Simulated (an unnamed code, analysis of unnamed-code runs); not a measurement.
## KAsF6 (R-3), nudged elastic band: V_F hop (2.5 Å) (q = +1)

How high is the barrier when F changes place in KAsF6 (R-3)? The case: V_F hop (2.5 Å), charge +1, in a cell of 64 host atoms with 1 F taken out.

Program: the unnamed code. Level of theory: plane-wave PAW DFT, PBEsol; nudged elastic band between two relaxed defect structures at fixed charge in a uniform background. Results are calculated unless marked as measured.

## Step 1: Starting point

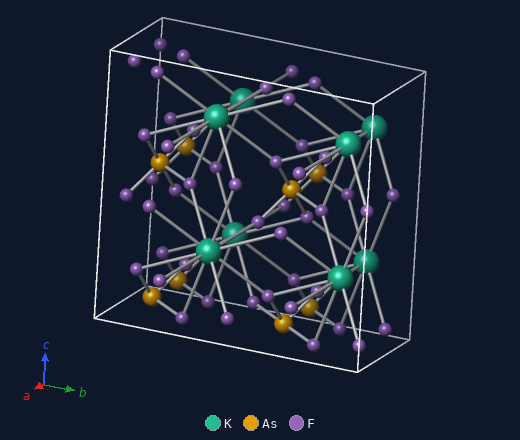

Start, viewed slightly off an axis; potassium teal, arsenic orange, fluorine purple. Bonds to atoms that aren't drawn are left out. Some periodic images of atoms are drawn too.

The cell holds 63 atoms: 8 K, 8 As and 47 F. Cell: a = 9.871 Å, b = 9.871 Å, c = 9.871 Å, α = 98.2°, β = 98.2°, γ = 98.2°. It derives from KAsF6 (space group R-3). Nearest the centre at fractional (0.461, 0.375, 0.450): As57 at 1.25 Å, F36 at 1.25 Å, F22 at 2.12 Å, F42 at 2.18 Å, K1 at 2.68 Å, F31 at 2.77 Å, F51 at 2.79 Å, F35 at 2.95 Å. The cell carries charge +1.

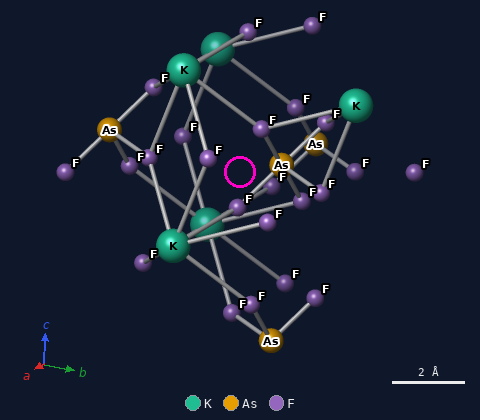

The atoms within 5 Å of the centre. A ring marks the middle of the ideal hop wherever no atom is near it. Bonds to atoms that aren't drawn are left out.

The cell's shortest repeat is 9.9 Å.

## Step 2: Relaxation of the start point, charge +1

The ends come first: from an unrelaxed start the top is counted from too high an energy, and the barrier comes out too low. Small random displacements break the symmetry of the ideal sites, so that the defect can distort if it gains by it. The charge of +1 is set by the electron count, and a uniform background keeps the cell neutral.

The input, qp1.start/input.yaml:

```yaml
crystal:
  lattice:
    - [7.45954643, 4.30677114, 4.82164647]
    - [-7.45954643, 4.30677114, 4.82164647]
    - [0.0, -8.61354228, 4.82164647]
  atoms:
    - { symbol: K, position: [0.25, 0.25, 0.25] }
    - { symbol: As, position: [0.0, 0.0, 0.0] }
    - { symbol: F, position: [0.13879414, 0.46220658, 0.11197574] }
    - { symbol: F, position: [0.11197574, 0.13879414, 0.46220658] }
    - { symbol: F, position: [0.03779342, 0.38802426, 0.36120586] }
    - { symbol: F, position: [0.38802426, 0.36120586, 0.03779342] }
    - { symbol: F, position: [0.36120586, 0.03779342, 0.38802426] }
    - { symbol: F, position: [0.46220658, 0.11197574, 0.13879414] }
    - { symbol: K, position: [0.25, 0.25, 0.75] }
    - { symbol: As, position: [0.0, 0.0, 0.5] }
    - { symbol: F, position: [0.13879414, 0.46220658, 0.61197574] }
    - { symbol: F, position: [0.11197574, 0.13879414, 0.96220658] }
    - { symbol: F, position: [0.03779342, 0.38802426, 0.86120586] }
    - { symbol: F, position: [0.36120586, 0.03779342, 0.88802426] }
    - { symbol: F, position: [0.46220658, 0.11197574, 0.63879414] }
    - { symbol: K, position: [0.25, 0.75, 0.25] }
    - { symbol: As, position: [0.0, 0.5, 0.0] }
    - { symbol: F, position: [0.13879414, 0.96220658, 0.11197574] }
    - { symbol: F, position: [0.11197574, 0.63879414, 0.46220658] }
    - { symbol: F, position: [0.03779342, 0.88802426, 0.36120586] }
    - { symbol: F, position: [0.38802426, 0.86120586, 0.03779342] }
    - { symbol: F, position: [0.36120586, 0.53779342, 0.38802426] }
    - { symbol: F, position: [0.46220658, 0.61197574, 0.13879414] }
    - { symbol: K, position: [0.25, 0.75, 0.75] }
    - { symbol: As, position: [0.0, 0.5, 0.5] }
    - { symbol: F, position: [0.13879414, 0.96220658, 0.61197574] }
    - { symbol: F, position: [0.11197574, 0.63879414, 0.96220658] }
    - { symbol: F, position: [0.03779342, 0.88802426, 0.86120586] }
    - { symbol: F, position: [0.38802426, 0.86120586, 0.53779342] }
    - { symbol: F, position: [0.36120586, 0.53779342, 0.88802426] }
    - { symbol: F, position: [0.46220658, 0.61197574, 0.63879414] }
    - { symbol: K, position: [0.75, 0.25, 0.25] }
    - { symbol: As, position: [0.5, 0.0, 0.0] }
    - { symbol: F, position: [0.63879414, 0.46220658, 0.11197574] }
    - { symbol: F, position: [0.61197574, 0.13879414, 0.46220658] }
    - { symbol: F, position: [0.53779342, 0.38802426, 0.36120586] }
    - { symbol: F, position: [0.88802426, 0.36120586, 0.03779342] }
    - { symbol: F, position: [0.86120586, 0.03779342, 0.38802426] }
    - { symbol: F, position: [0.96220658, 0.11197574, 0.13879414] }
    - { symbol: K, position: [0.75, 0.25, 0.75] }
    - { symbol: As, position: [0.5, 0.0, 0.5] }
    - { symbol: F, position: [0.63879414, 0.46220658, 0.61197574] }
    - { symbol: F, position: [0.61197574, 0.13879414, 0.96220658] }
    - { symbol: F, position: [0.53779342, 0.38802426, 0.86120586] }
    - { symbol: F, position: [0.88802426, 0.36120586, 0.53779342] }
    - { symbol: F, position: [0.86120586, 0.03779342, 0.88802426] }
    - { symbol: F, position: [0.96220658, 0.11197574, 0.63879414] }
    - { symbol: K, position: [0.75, 0.75, 0.25] }
    - { symbol: As, position: [0.5, 0.5, 0.0] }
    - { symbol: F, position: [0.63879414, 0.96220658, 0.11197574] }
    - { symbol: F, position: [0.61197574, 0.63879414, 0.46220658] }
    - { symbol: F, position: [0.53779342, 0.88802426, 0.36120586] }
    - { symbol: F, position: [0.88802426, 0.86120586, 0.03779342] }
    - { symbol: F, position: [0.86120586, 0.53779342, 0.38802426] }
    - { symbol: F, position: [0.96220658, 0.61197574, 0.13879414] }
    - { symbol: K, position: [0.75, 0.75, 0.75] }
    - { symbol: As, position: [0.5, 0.5, 0.5] }
    - { symbol: F, position: [0.63879414, 0.96220658, 0.61197574] }
    - { symbol: F, position: [0.61197574, 0.63879414, 0.96220658] }
    - { symbol: F, position: [0.53779342, 0.88802426, 0.86120586] }
    - { symbol: F, position: [0.88802426, 0.86120586, 0.53779342] }
    - { symbol: F, position: [0.86120586, 0.53779342, 0.88802426] }
    - { symbol: F, position: [0.96220658, 0.61197574, 0.63879414] }
total_charge: 1
basis:
  ecutwfc: 420
  xc_grid: 2
hamiltonian:
  xc: pbesol
kpoints:
  mp_grid: { grid: [1, 1, 1] }
scf:
  occupations: { method: fixed }
  max_iter: 60
output:
  forces: true
relax:
  f_tol: 0.015
  max_steps: 70
  random_displacement: { amplitude: 0.03, seed: 6820 }
```

The run is started by

```console
> dft run input.yaml --threads 4 --pin off --max-ram 7536MiB --backend cpu --events-out ev --progress --plain --runs-dir out
```

Numbers of over 12 decimals in the logs are rounded to 6 here.

What it wrote:

```text
[... repeated set-up lines and file paths are left out, and long positions are rounded to six places ...]
The last accepted step is kept in <dir> (removed where the run ends without a failure and the disk answers)
Engine: dft, aarch64-unknown-linux-gnu
Pseudopotentials: kind: paw
Pseudopotential: K, paw, valence charge 9, recommended cutoff 420 eV (normal), K.paw
Pseudopotential: As, paw, valence charge 15, recommended cutoff 420 eV (normal), As.paw
Pseudopotential: F, paw, valence charge 7, recommended cutoff 420 eV (normal), F.paw
Functional definition: PBEsol
  exchange = pbesol_x
  correlation = pbesol_c
Crystal: 63 atoms, lattice volume = 929.417 Å³
Basis set: ecut = 420 eV, 18215 PW (Γ), exchange–correlation on 144×144×144 points (8 copies of the dense FFT grid, shifted against one another)
Bands: 323, of which v1, the nominal top of the filled ones, is band 260 counted from 1 (259 counted from 0)
Symmetry: 1 space group operations
k-points: 1
Non-local potential: K, projectors of the file, l = 0: 3, l = 1: 2, l = 2: 2
Non-local potential: As, projectors of the file, l = 0: 2, l = 1: 2, l = 2: 3, l = 3: 1
Non-local potential: F, projectors of the file, l = 0: 2, l = 1: 2, l = 2: 1
PAW form: soft (Blöchl's): semilocal exchange-correlation on the pseudo side does not see the compensation charge
PAW frozen core: K, regenerated for the run's functional, and the local potential with it (the file was generated under x = pbe(κ = 0.804, μ = 0.219515), c = pbe(β = 0.066725))
PAW frozen core: As, regenerated for the run's functional, and the local potential with it (the file was generated under x = pbe(κ = 0.804, μ = 0.219515), c = pbe(β = 0.066725))
PAW frozen core: F, regenerated for the run's functional, and the local potential with it (the file was generated under x = pbe(κ = 0.804, μ = 0.219515), c = pbe(β = 0.066725))
PAW one-centre angular grid: K, 110 points (default); XC on 64 Gauss nodes
PAW one-centre angular grid: As, 590 points (default); XC on 64 Gauss nodes
PAW one-centre angular grid: F, 110 points (default); XC on 64 Gauss nodes
Initial density: superposition of atomic densities (neutral atoms scaled as one to the charged cell's electrons: chi_scale 0, normalization atom), corrected by the library's trained network
Initial wavefunctions: pseudopotential atomic-orbital guess
Functional: x = pbesol(κ = 0.804, μ = 0.123457), c = pbesol(β = 0.046)
SCF iter   1: F=—  HF=-88277.811875 eV  |F-HF|=—  |Δ(HF+E_count)|=         —  Δρ=1.18e-2  dr2=1.91e0  ethr=1.77e-3  ⟨swp⟩=4.0  Hψ=1183  notcnv=0  defer=58
preconditioner: auto → Resta (q_TF=auto, 2.477 Å⁻¹)  ε∞=2.9  [insulator: Δε(μ)=2.668 eV  Ē_g=18.584 eV  n_scr=230 (ndim 8)  ℏωp=25.5 eV  f_vac=0.216  ε∞_Penn≈2.9]
SCF iter   2: F=—  HF=-88277.198465 eV  |F-HF|=—  |Δ(HF+E_count)|=   6.13e-1  Δρ=4.64e-3  dr2=5.17e-1  ethr=3.68e-4  ⟨swp⟩=3.0  Hψ=562  notcnv=0  defer=61
SCF iter   3: F=—  HF=-88276.990222 eV  |F-HF|=—  |Δ(HF+E_count)|=   2.08e-1  Δρ=2.84e-3  dr2=1.33e-1  ethr=9.95e-5  ⟨swp⟩=3.0  Hψ=610  notcnv=0  defer=61
SCF iter   4: F=—  HF=-88276.936831 eV  |F-HF|=—  |Δ(HF+E_count)|=   5.34e-2  Δρ=1.23e-3  dr2=1.80e-2  ethr=2.56e-5  ⟨swp⟩=3.0  Hψ=610  notcnv=0  defer=61
SCF iter   5: F=—  HF=-88276.934287 eV  |F-HF|=—  |Δ(HF+E_count)|=   2.54e-3  Δρ=9.85e-4  dr2=6.31e-3  ethr=3.47e-6  ⟨swp⟩=3.0  Hψ=532  notcnv=0  defer=61
SCF iter   6: F=—  HF=-88276.933233 eV  |F-HF|=—  |Δ(HF+E_count)|=   1.05e-3  Δρ=2.40e-4  dr2=3.90e-4  ethr=1.21e-6  ⟨swp⟩=2.0  Hψ=609  notcnv=0  defer=60
SCF iter   7: F=—  HF=-88276.934481 eV  |F-HF|=—  |Δ(HF+E_count)|=   1.25e-3  Δρ=1.11e-4  dr2=8.51e-5  ethr=7.50e-8  ⟨swp⟩=2.0  Hψ=530  notcnv=0  defer=56
SCF iter   8: F=—  HF=-88276.934523 eV  |F-HF|=—  |Δ(HF+E_count)|=   4.22e-5  Δρ=4.40e-5  dr2=1.18e-5  ethr=1.64e-8  ⟨swp⟩=2.0  Hψ=530  notcnv=0  defer=56
SCF iter   9: F=-88276.934532 eV  HF=-88276.934530 eV  |F-HF|=2.03e-6  |Δ(HF+E_count)|=   6.83e-6  Δρ=1.73e-5  dr2=2.12e-6  ethr=1.08e-9  ⟨swp⟩=4.0  Hψ=903  notcnv=0
SCF 1 converged in 9 iterations: F = -88276.934532 eV  dr2 = 2.12e-6
  greatest PAW one-centre occupation: 1.000 electrons in one spin orbital (limit 2), on the As atom at site 9 (counted from 0), in its partial waves of l = 2
relax step   1: F+E_penalty+E_count = -88276.93453163 eV  Δ(F+E_penalty+E_count) = +0.000e0 eV  max|allowed force component| = 4.640e0 eV/Å  Δτ_max = 0.0000 Å  (9 SCF iters, dr2 threshold 5.63e-6 eV, accepted)
[... the SCF cycles and remarks between the steps are left out from here to the last step ...]
relax step   2: F+E_penalty+E_count = -88278.27168782 eV  Δ(F+E_penalty+E_count) = -1.337e0 eV  max|allowed force component| = 2.485e0 eV/Å  Δτ_max = 0.1950 Å  (7 SCF iters, dr2 threshold 1.00e-4 eV, accepted)
relax step   3: F+E_penalty+E_count = -88278.82058557 eV  Δ(F+E_penalty+E_count) = -5.489e-1 eV  max|allowed force component| = 6.327e-1 eV/Å  Δτ_max = 0.1853 Å  (7 SCF iters, dr2 threshold 1.00e-4 eV, accepted)
relax step   4: F+E_penalty+E_count = -88278.84650146 eV  Δ(F+E_penalty+E_count) = -2.592e-2 eV  max|allowed force component| = 8.899e-2 eV/Å  Δτ_max = 0.0721 Å  (6 SCF iters, dr2 threshold 2.59e-5 eV, accepted)
relax step   5: F+E_penalty+E_count = -88278.85381787 eV  Δ(F+E_penalty+E_count) = -7.316e-3 eV  max|allowed force component| = 6.429e-2 eV/Å  Δτ_max = 0.0963 Å  (8 SCF iters, dr2 threshold 4.95e-7 eV, accepted)
relax step   6: F+E_penalty+E_count = -88278.85798367 eV  Δ(F+E_penalty+E_count) = -4.166e-3 eV  max|allowed force component| = 8.815e-2 eV/Å  Δτ_max = 0.0601 Å  (8 SCF iters, dr2 threshold 2.58e-7 eV, accepted)
relax step   7: F+E_penalty+E_count = -88278.85891841 eV  Δ(F+E_penalty+E_count) = -9.347e-4 eV  max|allowed force component| = 2.214e-2 eV/Å  Δτ_max = 0.0116 Å  (5 SCF iters, dr2 threshold 4.06e-6 eV, accepted)
relax step   8: F+E_penalty+E_count = -88278.85953613 eV  Δ(F+E_penalty+E_count) = -6.177e-4 eV  max|allowed force component| = 3.093e-2 eV/Å  Δτ_max = 0.0187 Å  (7 SCF iters, accepted)
relax step   9: F+E_penalty+E_count = -88278.86337611 eV  Δ(F+E_penalty+E_count) = -3.840e-3 eV  max|allowed force component| = 2.841e-1 eV/Å  Δτ_max = 0.1958 Å  (9 SCF iters, accepted)
relax step  10: F+E_penalty+E_count = -88278.87009044 eV  Δ(F+E_penalty+E_count) = -6.714e-3 eV  max|allowed force component| = 1.246e-1 eV/Å  Δτ_max = 0.0605 Å  (5 SCF iters, dr2 threshold 8.07e-5 eV, accepted)
relax step  11: F+E_penalty+E_count = -88278.90342848 eV  Δ(F+E_penalty+E_count) = -3.334e-2 eV  max|allowed force component| = 1.166e-1 eV/Å  Δτ_max = 0.2000 Å  (7 SCF iters, dr2 threshold 2.99e-6 eV, accepted)
relax step  12: F+E_penalty+E_count = -88278.91357241 eV  Δ(F+E_penalty+E_count) = -1.014e-2 eV  max|allowed force component| = 2.897e-1 eV/Å  Δτ_max = 0.1960 Å  (7 SCF iters, dr2 threshold 2.61e-6 eV, accepted)
relax step  13: F+E_penalty+E_count = -88278.92347249 eV  Δ(F+E_penalty+E_count) = -9.900e-3 eV  max|allowed force component| = 1.282e-1 eV/Å  Δτ_max = 0.1939 Å  (6 SCF iters, dr2 threshold 7.35e-5 eV, accepted)
relax step  14: F+E_penalty+E_count = -88278.92615461 eV  Δ(F+E_penalty+E_count) = -2.682e-3 eV  max|allowed force component| = 4.507e-2 eV/Å  Δτ_max = 0.1142 Å  (7 SCF iters, dr2 threshold 3.21e-6 eV, accepted)
relax step  15: F+E_penalty+E_count = -88278.92629020 eV  Δ(F+E_penalty+E_count) = -1.356e-4 eV  max|allowed force component| = 5.881e-2 eV/Å  Δτ_max = 0.0408 Å  (8 SCF iters, dr2 threshold 2.51e-7 eV, accepted)
relax step  16: F+E_penalty+E_count = -88278.92745778 eV  Δ(F+E_penalty+E_count) = -1.168e-3 eV  max|allowed force component| = 3.519e-3 eV/Å  Δτ_max = 0.0175 Å  (7 SCF iters, dr2 threshold 4.28e-7 eV, accepted)
iter 1 solved again at ethr=1.67e-11 eV; its pass at ethr=3.10e-3 eV (dr2=8.70e-8 eV) is discarded
SCF iter   1: F=—  HF=-88278.927474 eV  |F-HF|=—  |Δ(HF+E_count)|=         —  Δρ=3.01e-6  dr2=8.70e-8  ethr=1.67e-11  ⟨swp⟩=1.0  Hψ=702  notcnv=0  defer=55
SCF iter   2: F=-88278.927458 eV  HF=-88278.927458 eV  |F-HF|=1.60e-8  |Δ(HF+E_count)|=   1.59e-5  Δρ=1.65e-6  dr2=3.67e-8  ethr=1.67e-11  ⟨swp⟩=4.0  Hψ=1009  notcnv=0
SCF 17 converged in 2 iterations: F = -88278.927458 eV  dr2 = 3.67e-8
relax step  17: F+E_penalty+E_count = -88278.92745779 eV  Δ(F+E_penalty+E_count) = -1.439e-8 eV  max|allowed force component| = 3.512e-3 eV/Å  Δτ_max = 0.0000 Å  (2 SCF iters, accepted)
SCF converged after 2 iterations
Free energy (F): -88278.927458 eV
Harris-Foulkes:  -88278.927458 eV  (|F-HF|=1.60e-8)
Internal energy: -88278.927458 eV  (E = F + TS)
E sigma→0 (E₀):  -88278.927458 eV
Fermi energy:    0.542325 eV
--- Per-component energies (eV) ---
  E_band       = -6007.119078
  E_kinetic    = 12528.902328
  E_local      = -59332.112874  (includes V_loc(G=0)·N_el)
  E_nonlocal   = -1704.537138
  E_hartree    = 25384.328022
  E_xc         = -5355.266481
  E_vxc        = -6663.725860  (∫ρ·V_xc dr)
  E_paw        = -29615.828755  (= ΣΔE_a)
  E_vpaw       = -1604.397023  (= ΣTr[D̂ρ^β])
  E_aug_tail   = 0.095320  (compensation charges beyond the density's cutoff)
  E_ewald      = -30195.097195
  E_core_change = 10.589315  (= ΣΔE_core)
  E_smearing   = -0.000000  (= −TS)
  E_closure    = -0.000000  (closes the sum)
  E_deformation_potential = 10.902393  (in the stress; not in F)
  Σ components = -88278.927458   (vs F -88278.927458, Δ=0.00e0)
--- Forces (eV/Å), atoms counted from 1 ---
  atom   1  K     -0.00075938    -0.00041258    -0.00162555
  atom   2  As    -0.00153599    -0.00005889    -0.00000124
  [... 4 atoms left out ...]
  atom   7  F     -0.00032929     0.00016562     0.00065572
  [... 7 atoms left out ...]
  atom  15  F     -0.00149581    -0.00051138     0.00132835
  [... 6 atoms left out ...]
  atom  22  F      0.00157569     0.00068153     0.00351227
  [... 8 atoms left out ...]
  atom  31  F      0.00091598    -0.00019266    -0.00057267
  [... 3 atoms left out ...]
  atom  35  F     -0.00007585    -0.00100625    -0.00036924
  atom  36  F      0.00069346    -0.00018345     0.00029075
  [... 5 atoms left out ...]
  atom  42  F     -0.00026984     0.00040216     0.00100866
  [... 8 atoms left out ...]
  atom  51  F      0.00106342     0.00014214     0.00031686
  [... 5 atoms left out ...]
  atom  57  As    -0.00132464    -0.00094254    -0.00235714
  [... 6 atoms left out ...]
  max |Σ_I F_I| component: 3.67e-5 eV/Å
--- Relaxed structure (17 steps of the walk, 17 accepted, 0 SCFs on fresh bases) ---
  F+E_penalty+E_count = -88278.92745779 eV   max|allowed force component| = 3.512e-3 eV/Å
  atoms:
    - { symbol: K, position: [0.245080, 0.241764, 0.233641] }
    - { symbol: As, position: [0.002622, 0.004110, 0.002847] }
    [... 4 atoms left out ...]
    - { symbol: F, position: [0.358160, 0.041091, 0.380542] }
    [... 7 atoms left out ...]
    - { symbol: F, position: [0.456804, 0.122376, 0.629206] }
    [... 6 atoms left out ...]
    - { symbol: F, position: [0.353546, 0.451361, 0.466226] }
    [... 8 atoms left out ...]
    - { symbol: F, position: [0.510479, 0.621123, 0.636265] }
    [... 3 atoms left out ...]
    - { symbol: F, position: [0.608500, 0.143029, 0.454238] }
    - { symbol: F, position: [0.537720, 0.386528, 0.352157] }
    [... 5 atoms left out ...]
    - { symbol: F, position: [0.638982, 0.433145, 0.597667] }
    [... 8 atoms left out ...]
    - { symbol: F, position: [0.599185, 0.637667, 0.423067] }
    [... 5 atoms left out ...]
    - { symbol: As, position: [0.528031, 0.504914, 0.494478] }
    [... 6 atoms left out ...]
```

Run time: 1.7 min. Hardware: 4 threads of Arm Neoverse V1, shared host; peak memory 1.1 GiB.

Relaxation path:

```
step  energy less that of the first step (eV)  largest force component (eV/Å)
   1                                   0.0000                          4.6399
   2                                  -1.3372                          2.4855
   3                                  -1.8861                          0.6327
   4                                  -1.9120                          0.0890
   5                                  -1.9193                          0.0643
   6                                  -1.9235                          0.0882
   7                                  -1.9244                          0.0221
   8                                  -1.9250                          0.0309
   9                                  -1.9288                          0.2841
  10                                  -1.9356                          0.1246
  11                                  -1.9689                          0.1166
  12                                  -1.9790                          0.2897
  13                                  -1.9889                          0.1282
  14                                  -1.9916                          0.0451
  15                                  -1.9918                          0.0588
  16                                  -1.9929                          0.0035
  17                                  -1.9929                          0.0035
```

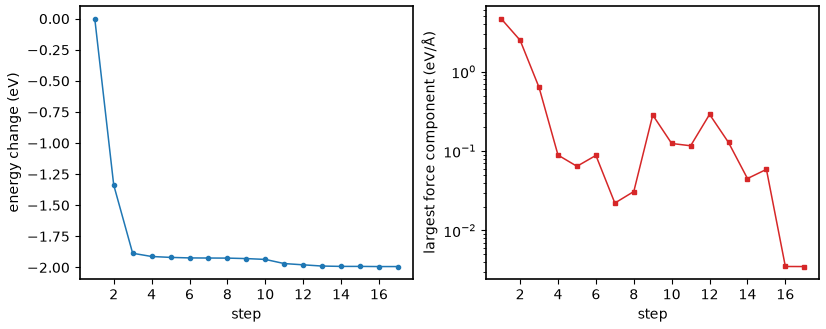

Energy and largest force along the relaxation.

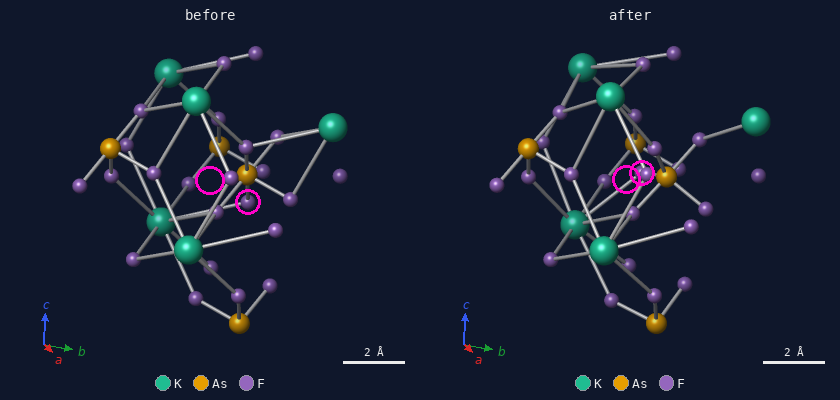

Before and after: the atoms that start within 5 Å of the centre. F22, which moves most, is ringed if it is among them. A ring with no atom in it marks the middle of the ideal hop. Bonds to atoms that aren't drawn are left out.

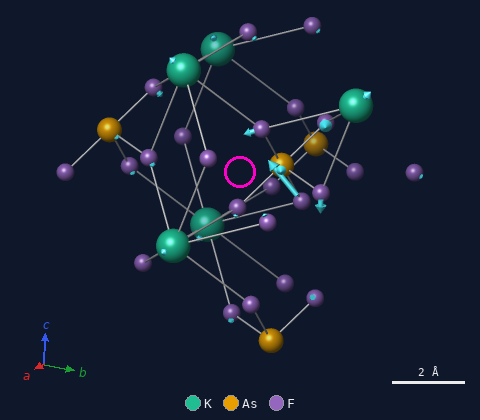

Displacements in the relaxation from the typed sites near the centre, scaled, the mean shift taken out; the longest in the cell stands for 1.23 Å. A ring marks the middle of the ideal hop wherever no atom is near it. Bonds to atoms that aren't drawn are left out.

The atoms that moved most (Å, from the sites as typed, ahead of the random displacement, the mean shift of all atoms taken out):

```
atom      dx      dy      dz  length
 F22   0.589  -1.077  -0.076   1.230
 F31   0.293   0.271   0.265   0.479
 F51  -0.086   0.279  -0.256   0.388
 F42   0.219   0.001  -0.208   0.302
As57   0.174   0.191   0.132   0.290
 K56  -0.033  -0.040   0.257   0.262
 K16  -0.206   0.115  -0.011   0.236
 K48  -0.034   0.217   0.010   0.219
```

Neighbours of F36 at the end:

```
atom  distance (Å)
As57         1.718
 F22         2.385
 F42         2.439
 F51         2.442
 F34         2.864
 F35         2.872
 K32         3.021
  K1         3.024
```

Read from the output:

```
free energy                                                                                       : -88278.9275 eV
largest move from the ideal geometry of this structure, a common shift of the far atoms taken out : 1.235 Å
```

The relaxation gained 1.993 eV and ended with a largest force component of 0.0035 eV/Å.

(Continued in part 2 of 3.)

[Logs are printed without paths, hosts, clocks, repeated set-up lines and the standing remarks that a program may print on its own settings, such as how far it seeks lower states.]

[Hosts, paths, dates, database ids (printed as entryN), source tags and the programs' standing remarks are cut or masked in the printed files.]
